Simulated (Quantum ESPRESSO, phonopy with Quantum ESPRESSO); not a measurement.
# NaH (Fm-3m): phonons against volume, part 6 of 8

Which modes of NaH drive its thermal expansion?

Quantum ESPRESSO 7.5; DFT PBEsol, scalar-relativistic, plane waves, GBRV ultrasoft pseudopotentials.

So far, highest frequency (cm⁻¹): step 8 (lattice dynamics at this volume, V/V0 1) 892.

## Step 9: Ground state at this cell, V/V0 1.015

A tight ground state at this cell gives the energy of this member; its pressure is the stress at this cutoff, which can carry an offset from the finite basis.

This step: DFT PBEsol, scalar-relativistic, plane waves, GBRV ultrasoft pseudopotentials (Quantum ESPRESSO 7.5).

System of this step: NaH. The structure is cubic, space group Fm-3m (No. 225). Conventional cell: a = 4.818 Å, b = 4.818 Å, c = 4.818 Å, α = 90.00°, β = 90.00°, γ = 90.00°. Nearest to Na lie 6 H at 2.41 Å. Nearest to H lie 6 Na at 2.41 Å. Farther neighbours are not listed.

Contents of scf.in:

```
&control
   calculation = 'scf'
   prefix = 'x'
   outdir = './tmp'
   pseudo_dir = './pseudo'
   tprnfor = .true.
   tstress = .true.
/
&system
   ibrav = 0
   nat = 2
   ntyp = 2
   ecutwfc = 45.0
   ecutrho = 270.0
   occupations = 'fixed'
   nbnd = 7
/
&electrons
   conv_thr = 1.0d-12
   mixing_beta = 0.7
   electron_maxstep = 100
/
ATOMIC_SPECIES
 Na     22.9898  Na.upf
 H       1.0080  H.upf
CELL_PARAMETERS angstrom
     0.000000000    2.408975023    2.408975023
     2.408975023    0.000000000    2.408975023
     2.408975023    2.408975023    0.000000000
ATOMIC_POSITIONS crystal
 Na     0.000000000   0.000000000   0.000000000
 H      0.500000000   0.500000000   0.500000000
K_POINTS automatic
 8 8 8 0 0 0
```

The run is started by

```sh
> OMP_NUM_THREADS=1 mpirun -n 8 pw.x -nk 8 -in scf.in > scf.out
```

The log of the run:

```text
[banner, memory and clock lines left out]
Program PWSCF v.7.5

     Message from routine setup:
     using ibrav=0 with symmetry is DISCOURAGED, use correct ibrav instead

     G-vector sticks info

     bravais-lattice index     =            0
     lattice parameter (alat)  =       6.4379  a.u.
     unit-cell volume          =     188.6790 (a.u.)^3
     number of atoms/cell      =            2
     number of atomic types    =            2
     number of electrons       =        10.00
[...]
atom    2 type  2   force =     0.00000000    0.00000000   -0.00000000

     Total force =     0.000000     Total SCF correction =     0.000000

     Computing stress (Cartesian axis) and pressure

          total   stress  (Ry/bohr**3)                   (kbar)     P=       -3.47
  -0.00002360  -0.00000000  -0.00000000           -3.47       -0.00       -0.00
  -0.00000000  -0.00002360  -0.00000000           -0.00       -3.47       -0.00
  -0.00000000  -0.00000000  -0.00002360           -0.00       -0.00       -3.47

     XML data file, charge density, pseudopotentials, collected wavefunctions
[key lines of the parts left out:]
!    total energy              =     -96.34293928 Ry
convergence has been achieved in   9 iterations
```

Elapsed: 3.4 s, on 8 MPI ranks of Intel Xeon at 2.70GHz, shared host.

At this level the gap is 3.58 eV on the k-mesh of the self-consistent run, which can miss the band edges.

## Step 10: Born charges and dielectric tensor

In a polar crystal the Born charges and ε∞ give the long-range dipole term that a finite supercell misses. They are those of this k-mesh and were not tested on a denser one; where the gap is small they converge slowly, and the LO modes with them.

Contents of ph.in:

```
phonons
&inputph
   prefix = 'x'
   outdir = './tmp'
   fildyn = 'x.dyn'
   tr2_ph = 1.0d-18
   epsil = .true.
/
0.000000000 0.000000000 0.000000000
```

scf.in is that of step 9.

The run is started by

```sh
> OMP_NUM_THREADS=1 mpirun -n 8 ph.x -nk 8 -in ph.in > ph.out
```

The log of the run:

```text
[banner, memory and clock lines left out]
Program PHONON v.7.5

     ./tmp/x.save/

     IMPORTANT: XC functional enforced from input :
     Exchange-correlation= PBESOL
                           (   1   4  10   8   0   0   0)
     Any further DFT definition will be discarded
     Please, verify this is what you really want

     G-vector sticks info

     Reading collected, re-writing distributed wavefunctions in ./tmp/

     Number and degeneracy of irreps per q-point
       N         xq(1)         xq(2)         xq(3)   N irreps
[...]
freq (    1) =      -0.676462 [THz] =     -22.564340 [cm-1]
     freq (    2) =      -0.676462 [THz] =     -22.564340 [cm-1]
     freq (    3) =      -0.676462 [THz] =     -22.564340 [cm-1]
     freq (    4) =      15.100087 [THz] =     503.684687 [cm-1]
     freq (    5) =      15.100087 [THz] =     503.684687 [cm-1]
     freq (    6) =      15.100087 [THz] =     503.684687 [cm-1]
 **************************************************************************

     Mode symmetry, O_h (m-3m)  point group:

     freq (   1-   3) =        -22.6  [cm-1]   --> T_1u G_15  G_4- I
     freq (   4-   6) =        503.7  [cm-1]   --> T_1u G_15  G_4- I
```

Run time: 26 s. Hardware: 8 MPI ranks.

The Born charges sum to zero within 3.1e-4 e; the rest is removed before use. Acoustic frequencies in this log differ from zero by the error of the sum rule, which ph.x does not impose. This version of ph.x has a suspected fault in its gradient-corrected response, so the tensors carry some doubt.

## Step 11: Forces on a displaced cell

One atom (for the harmonic constants) or a pair of atoms (for the cubic ones) is moved by a few hundredths of an ångström; the forces on all atoms give a column of force constants. The threshold is tight because the forces are small.

System of this step: NaH. The structure is orthorhombic, space group Imm2 (No. 44). Conventional cell: a = 6.814 Å, b = 9.636 Å, c = 6.814 Å, α = 90.00°, β = 90.00°, γ = 90.00°. Nearest to Na lie 6 H at 2.39 to 2.42 Å. Nearest to Na lie 6 H at 2.41 Å. Na has 6 H at 2.41 Å nearest. Nearest to H lie 6 Na at 2.41 Å. Farther neighbours are not listed.

Contents of disp-00001.in:

```
&control
   calculation = 'scf'
   prefix = 'x'
   outdir = './tmp'
   pseudo_dir = './pseudo'
   tprnfor = .true.
   disk_io = 'none'
/
&system
   ibrav = 0
   nat = 16
   ntyp = 2
   ecutwfc = 45.0
   ecutrho = 270.0
   occupations = 'fixed'
   nbnd = 42
/
&electrons
   conv_thr = 1.0d-11
   mixing_beta = 0.7
   electron_maxstep = 100
/
ATOMIC_SPECIES
 Na     22.9898  Na.upf
 H       1.0080  H.upf
CELL_PARAMETERS angstrom
     0.000000000    4.817950047    4.817950047
     4.817950047    0.000000000    4.817950047
     4.817950047    4.817950047    0.000000000
ATOMIC_POSITIONS crystal
 Na     0.002935301   0.000000000   0.000000000
 Na     0.500000000   0.000000000   0.000000000
 Na     0.000000000   0.500000000   0.000000000
 Na     0.500000000   0.500000000   0.000000000
 Na     0.000000000   0.000000000   0.500000000
 Na     0.500000000   0.000000000   0.500000000
 Na     0.000000000   0.500000000   0.500000000
 Na     0.500000000   0.500000000   0.500000000
 H      0.250000000   0.250000000   0.250000000
 H      0.750000000   0.250000000   0.250000000
 H      0.250000000   0.750000000   0.250000000
 H      0.750000000   0.750000000   0.250000000
 H      0.250000000   0.250000000   0.750000000
 H      0.750000000   0.250000000   0.750000000
 H      0.250000000   0.750000000   0.750000000
 H      0.750000000   0.750000000   0.750000000
K_POINTS automatic
 3 3 3 0 0 0
```

The run is started by

```sh
> OMP_NUM_THREADS=1 mpirun -n 4 pw.x -nk 4 -in disp-00001.in > disp-00001.out
```

The log of the run:

```text
[banner, memory and clock lines left out]
Program PWSCF v.7.5

     Message from routine setup:
     using ibrav=0 with symmetry is DISCOURAGED, use correct ibrav instead

     G-vector sticks info

     bravais-lattice index     =            0
     lattice parameter (alat)  =      12.8759  a.u.
     unit-cell volume          =    1509.4317 (a.u.)^3
     number of atoms/cell      =           16
     number of atomic types    =            2
     number of electrons       =        80.00
[...]
atom    1 type  1   force =    -0.00000000   -0.00120928   -0.00120928
     atom    2 type  1   force =    -0.00000000    0.00049307    0.00049307
     atom    3 type  1   force =     0.00031857   -0.00005233    0.00017443
[...]
atom   15 type  2   force =     0.00000094    0.00008196    0.00008196
     atom   16 type  2   force =     0.00000125   -0.00003211   -0.00003211

     Total force =     0.002033     Total SCF correction =     0.000002
     Message from routine punch:
     Nothing written, as per user request (disk_io='none')
[key lines of the parts left out:]
!    total energy              =    -770.74349975 Ry
convergence has been achieved in  10 iterations
```

Run time: 31 s. Hardware: 4 MPI ranks; 2.1 min of CPU time.

## Step 12: Lattice dynamics at this volume, V/V0 1.015

This step: DFT PBEsol, scalar-relativistic, plane waves, GBRV ultrasoft pseudopotentials (phonopy with Quantum ESPRESSO 4.10.0 / 7.5).

It took 32 s on 8 threads; 4.2 min of CPU time.

No mode is imaginary beyond numerical noise along the path. The highest zone-centre mode (no LO–TO term) moved by -2.8 % for a volume change of +1.5 %.

The time given is that of the 2 pw.x runs on displaced cells behind this step.

## Step 13: Ground state at this cell, V/V0 0.985

A tight ground state at this cell gives the energy of this member; its pressure is the stress at this cutoff, which can carry an offset from the finite basis.

This step: DFT PBEsol, scalar-relativistic, plane waves, GBRV ultrasoft pseudopotentials (Quantum ESPRESSO 7.5).

System of this step: NaH. The structure is cubic, space group Fm-3m (No. 225). The conventional cell has a = 4.770 Å, b = 4.770 Å, c = 4.770 Å, α = 90.00°, β = 90.00°, γ = 90.00°. Nearest to Na lie 6 H at 2.39 Å. Nearest to H lie 6 Na at 2.39 Å. Farther neighbours are not listed.

Changes to scf.in since step 10:

```diff
@@ -26,5 +26,5 @@
 CELL_PARAMETERS angstrom
-     0.000000000    2.408975023    2.408975023
-     2.408975023    0.000000000    2.408975023
-     2.408975023    2.408975023    0.000000000
+     0.000000000    2.385003532    2.385003532
+     2.385003532    0.000000000    2.385003532
+     2.385003532    2.385003532    0.000000000
 ATOMIC_POSITIONS crystal
```

The run is started by

```sh
> OMP_NUM_THREADS=1 mpirun -n 8 pw.x -nk 8 -in scf.in > scf.out
```

The log of the run:

```text
[banner, memory and clock lines left out]
Program PWSCF v.7.5

     Message from routine setup:
     using ibrav=0 with symmetry is DISCOURAGED, use correct ibrav instead

     G-vector sticks info

     bravais-lattice index     =            0
     lattice parameter (alat)  =       6.3739  a.u.
     unit-cell volume          =     183.1022 (a.u.)^3
     number of atoms/cell      =            2
     number of atomic types    =            2
     number of electrons       =        10.00
[...]
atom    2 type  2   force =    -0.00000000    0.00000000   -0.00000000

     Total force =     0.000000     Total SCF correction =     0.000000

     Computing stress (Cartesian axis) and pressure

          total   stress  (Ry/bohr**3)                   (kbar)     P=        3.76
   0.00002556  -0.00000000  -0.00000000            3.76       -0.00       -0.00
  -0.00000000   0.00002556  -0.00000000           -0.00        3.76       -0.00
  -0.00000000  -0.00000000   0.00002556           -0.00       -0.00        3.76

     XML data file, charge density, pseudopotentials, collected wavefunctions
[key lines of the parts left out:]
!    total energy              =     -96.34291887 Ry
convergence has been achieved in   9 iterations
```

Run time: 3.4 s. Hardware: 8 MPI ranks.

The run ends at a pressure of 0.38 GPa.

## Step 14: Born charges and dielectric tensor

In a polar crystal the Born charges and ε∞ give the long-range dipole term that a finite supercell misses. They are those of this k-mesh and were not tested on a denser one; where the gap is small they converge slowly, and the LO modes with them.

ph.in is that of step 10.

scf.in is that of step 13.

The run is started by

```sh
> OMP_NUM_THREADS=1 mpirun -n 8 ph.x -nk 8 -in ph.in > ph.out
```

The log of the run:

```text
[banner, memory and clock lines left out]
Program PHONON v.7.5

     ./tmp/x.save/

     IMPORTANT: XC functional enforced from input :
     Exchange-correlation= PBESOL
                           (   1   4  10   8   0   0   0)
     Any further DFT definition will be discarded
     Please, verify this is what you really want

     G-vector sticks info

     Reading collected, re-writing distributed wavefunctions in ./tmp/

     Number and degeneracy of irreps per q-point
       N         xq(1)         xq(2)         xq(3)   N irreps
[...]
freq (    1) =      -0.666938 [THz] =     -22.246651 [cm-1]
     freq (    2) =      -0.666938 [THz] =     -22.246651 [cm-1]
     freq (    3) =      -0.666938 [THz] =     -22.246651 [cm-1]
     freq (    4) =      15.998038 [THz] =     533.637112 [cm-1]
     freq (    5) =      15.998038 [THz] =     533.637112 [cm-1]
     freq (    6) =      15.998038 [THz] =     533.637112 [cm-1]
 **************************************************************************

     Mode symmetry, O_h (m-3m)  point group:

     freq (   1-   3) =        -22.2  [cm-1]   --> T_1u G_15  G_4- I
     freq (   4-   6) =        533.6  [cm-1]   --> T_1u G_15  G_4- I
```

Run time: 23 s. Hardware: 8 MPI ranks.

ε∞:

```
3.26 0.00 0.00
0.00 3.26 0.00
0.00 0.00 3.26
```

The Born charges sum to zero within 3.2e-4 e; the rest is removed before use. Acoustic frequencies in this log differ from zero by the error of the sum rule, which ph.x does not impose. This version of ph.x has a suspected fault in its gradient-corrected response, so the tensors carry some doubt.

## Step 15: Forces on a displaced cell

One atom (for the harmonic constants) or a pair of atoms (for the cubic ones) is moved by a few hundredths of an ångström; the forces on all atoms give a column of force constants. The threshold is tight because the forces are small.

System of this step: NaH. It takes space group Imm2 (No. 44, orthorhombic). Conventional cell: a = 6.746 Å, b = 9.540 Å, c = 6.746 Å, α = 90.00°, β = 90.00°, γ = 90.00°. Nearest to Na lie 6 H at 2.37 to 2.40 Å. Nearest to Na lie 6 H at 2.39 Å. Nearest to H lie 6 Na at 2.39 Å. Farther neighbours are not listed.

Changes to disp-00001.in since step 11:

```diff
@@ -26,7 +26,7 @@
 CELL_PARAMETERS angstrom
-     0.000000000    4.817950047    4.817950047
-     4.817950047    0.000000000    4.817950047
-     4.817950047    4.817950047    0.000000000
+     0.000000000    4.770007065    4.770007065
+     4.770007065    0.000000000    4.770007065
+     4.770007065    4.770007065    0.000000000
 ATOMIC_POSITIONS crystal
- Na     0.002935301   0.000000000   0.000000000
+ Na     0.002964804   0.000000000   0.000000000
  Na     0.500000000   0.000000000   0.000000000
```

The run is started by

```sh
> OMP_NUM_THREADS=1 mpirun -n 4 pw.x -nk 4 -in disp-00001.in > disp-00001.out
```

The log of the run:

```text
[banner, memory and clock lines left out]
Program PWSCF v.7.5

     Message from routine setup:
     using ibrav=0 with symmetry is DISCOURAGED, use correct ibrav instead

     G-vector sticks info

     bravais-lattice index     =            0
     lattice parameter (alat)  =      12.7477  a.u.
     unit-cell volume          =    1464.8180 (a.u.)^3
     number of atoms/cell      =           16
     number of atomic types    =            2
     number of electrons       =        80.00
[...]
atom    1 type  1   force =    -0.00000000   -0.00130286   -0.00130286
     atom    2 type  1   force =     0.00000000    0.00051531    0.00051531
     atom    3 type  1   force =     0.00032971   -0.00005625    0.00018546
[...]
atom   15 type  2   force =     0.00000119    0.00008074    0.00008074
     atom   16 type  2   force =     0.00000132   -0.00003367   -0.00003367

     Total force =     0.002174     Total SCF correction =     0.000000
     Message from routine punch:
     Nothing written, as per user request (disk_io='none')
[key lines of the parts left out:]
!    total energy              =    -770.74332724 Ry
convergence has been achieved in  10 iterations
```

Wall time 30 s (4 MPI ranks).

## Step 16: Phonons, V/V0 0.985

This step: DFT PBEsol, scalar-relativistic, plane waves, GBRV ultrasoft pseudopotentials (phonopy with Quantum ESPRESSO 4.10.0 / 7.5).

The job ended after 37 s (8 threads; 4.3 min of CPU time).

Phonopy, LO-TO term from ph.x's tensors. Phonon branches along the path, in cm⁻¹:

| point | branch 1 | branch 2 | branch 3 | branch 4 | branch 5 | branch 6 |
| --- | --- | --- | --- | --- | --- | --- |
| Γ | 0 | 0 | 0 | 535 | 535 | 902 |
| X | 141 | 141 | 209 | 692 | 692 | 848 |
| U | 137 | 182 | 196 | 667 | 752 | 793 |
| jump to K | 137 | 182 | 196 | 667 | 752 | 793 |
| Γ | 0 | 0 | 0 | 535 | 535 | 902 |
| L | 128 | 128 | 242 | 600 | 600 | 886 |
| W | 159 | 183 | 183 | 701 | 760 | 760 |
| X | 141 | 141 | 209 | 692 | 692 | 848 |

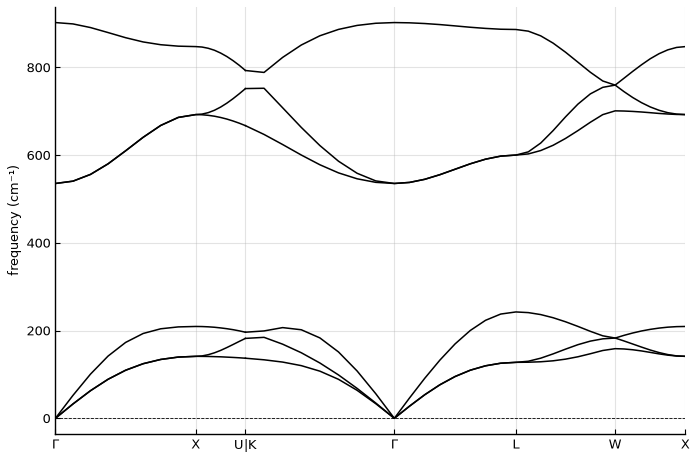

Phonon branches along the path.

No mode is imaginary beyond numerical noise along the path. The highest zone-centre mode (no LO–TO term) moved by +2.9 % for a volume change of -1.5 %.

The time given is that of the 2 pw.x runs on displaced cells behind this step.

## Step 17: Ground state at this cell, V/V0 1.03

A tight ground state at this cell gives the energy of this member; its pressure is the stress at this cutoff, which can carry an offset from the finite basis.

This step: DFT PBEsol, scalar-relativistic, plane waves, GBRV ultrasoft pseudopotentials (Quantum ESPRESSO 7.5).

System of this step: NaH. The structure is cubic, space group Fm-3m (No. 225). The conventional cell has a = 4.842 Å, b = 4.842 Å, c = 4.842 Å, α = 90.00°, β = 90.00°, γ = 90.00°. Nearest to Na lie 6 H at 2.42 Å. H has 6 Na at 2.42 Å nearest. Farther neighbours are not listed.

Changes to scf.in since step 14:

```diff
@@ -26,5 +26,5 @@
 CELL_PARAMETERS angstrom
-     0.000000000    2.385003532    2.385003532
-     2.385003532    0.000000000    2.385003532
-     2.385003532    2.385003532    0.000000000
+     0.000000000    2.420783913    2.420783913
+     2.420783913    0.000000000    2.420783913
+     2.420783913    2.420783913    0.000000000
 ATOMIC_POSITIONS crystal
```

The run is started by

```sh
> OMP_NUM_THREADS=1 mpirun -n 8 pw.x -nk 8 -in scf.in > scf.out
```

The log of the run:

```text
[banner, memory and clock lines left out]
Program PWSCF v.7.5

     Message from routine setup:
     using ibrav=0 with symmetry is DISCOURAGED, use correct ibrav instead

     G-vector sticks info

     bravais-lattice index     =            0
     lattice parameter (alat)  =       6.4695  a.u.
     unit-cell volume          =     191.4673 (a.u.)^3
     number of atoms/cell      =            2
     number of atomic types    =            2
     number of electrons       =        10.00
[...]
atom    2 type  2   force =    -0.00000000    0.00000000    0.00000000

     Total force =     0.000000     Total SCF correction =     0.000000

     Computing stress (Cartesian axis) and pressure

          total   stress  (Ry/bohr**3)                   (kbar)     P=       -6.72
  -0.00004567   0.00000000   0.00000000           -6.72        0.00        0.00
   0.00000000  -0.00004567  -0.00000000            0.00       -6.72       -0.00
   0.00000000  -0.00000000  -0.00004567            0.00       -0.00       -6.72

     XML data file, charge density, pseudopotentials, collected wavefunctions
[key lines of the parts left out:]
!    total energy              =     -96.34285208 Ry
convergence has been achieved in   9 iterations
```

Run time: 3.9 s. Hardware: 8 MPI ranks.

The run ends at a pressure of -0.67 GPa.

## Step 18: Zone-centre response

In a polar crystal the Born charges and ε∞ give the long-range dipole term that a finite supercell misses. They are those of this k-mesh and were not tested on a denser one; where the gap is small they converge slowly, and the LO modes with them.

ph.in is that of step 14.

scf.in is that of step 17.

The run is started by

```sh
> OMP_NUM_THREADS=1 mpirun -n 8 ph.x -nk 8 -in ph.in > ph.out
```

The log of the run:

```text
[banner, memory and clock lines left out]
Program PHONON v.7.5

     ./tmp/x.save/

     IMPORTANT: XC functional enforced from input :
     Exchange-correlation= PBESOL
                           (   1   4  10   8   0   0   0)
     Any further DFT definition will be discarded
     Please, verify this is what you really want

     G-vector sticks info

     Reading collected, re-writing distributed wavefunctions in ./tmp/

     Number and degeneracy of irreps per q-point
       N         xq(1)         xq(2)         xq(3)   N irreps
[...]
freq (    1) =      -0.678101 [THz] =     -22.619021 [cm-1]
     freq (    2) =      -0.678101 [THz] =     -22.619021 [cm-1]
     freq (    3) =      -0.678101 [THz] =     -22.619021 [cm-1]
     freq (    4) =      14.663434 [THz] =     489.119502 [cm-1]
     freq (    5) =      14.663434 [THz] =     489.119502 [cm-1]
     freq (    6) =      14.663434 [THz] =     489.119502 [cm-1]
 **************************************************************************

     Mode symmetry, O_h (m-3m)  point group:

     freq (   1-   3) =        -22.6  [cm-1]   --> T_1u G_15  G_4- I
     freq (   4-   6) =        489.1  [cm-1]   --> T_1u G_15  G_4- I
```

It took 23 s on 8 MPI ranks.

ε∞:

```
3.26 0.00 0.00
0.00 3.26 0.00
0.00 0.00 3.26
```

The Born charges sum to zero within 3.2e-4 e; the rest is removed before use. Acoustic frequencies in this log differ from zero by the error of the sum rule, which ph.x does not impose. This version of ph.x has a suspected fault in its gradient-corrected response, so the tensors carry some doubt.

(Part 6 of 8 ends here.)

[Logs are printed without paths, hosts, clocks, repeated set-up lines and the standing remarks that a program may print on its own settings, such as how far it seeks lower states.]

[Hosts, paths, dates, database ids (printed as entryN), source tags and the programs' standing remarks are cut or masked in the printed files.]

[A step with changed settings may run another functional than the one named; its input shows which.]

[Of the runs on displaced cells, only some may be shown.]
